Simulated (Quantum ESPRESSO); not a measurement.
# Structure of CdCl₂

CdCl₂ (space group R3̄m, No. 166), with a = 3.822 Å and c = 17.795 Å. This is the relaxed structure, by PBE with D2 dispersion in Quantum ESPRESSO.

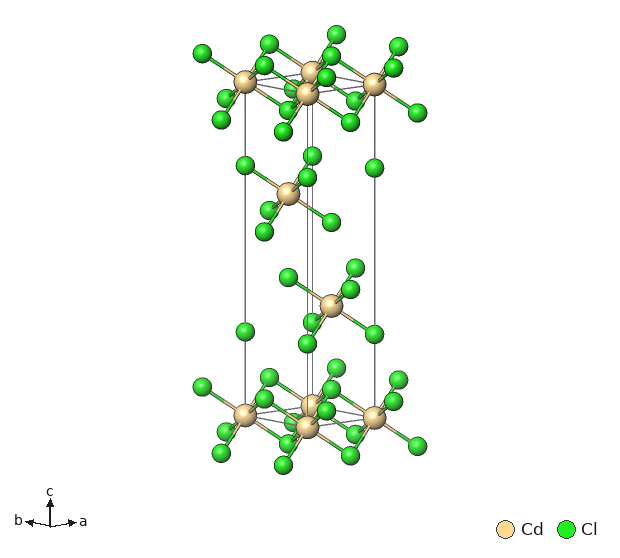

The frame is the conventional cell. Atoms beyond the cell are drawn where they complete the neighbours of those inside.

Around each Cd lie six Cl, at the corners of an octahedron, 2.65 Å away. The CdCl₆ octahedra share edges with one another. Each Cl is bound to three Cd. The bonds drawn link the atoms into layers; none run from one layer to the next.

The conventional cell holds 3 formula units in 225.1 Å³, which makes a density of 4.06 g/cm³.

Cost of the run (Quantum ESPRESSO's pw.x, cell relaxation, PBE+D2, CdCl2, 3 atoms, k-mesh 6×6×6, cutoff 612.3 eV): 2 min of wall time on 8 MPI ranks of Arm Neoverse V2, shared host.

[This study's Quantum ESPRESSO runs used version 7.5.]
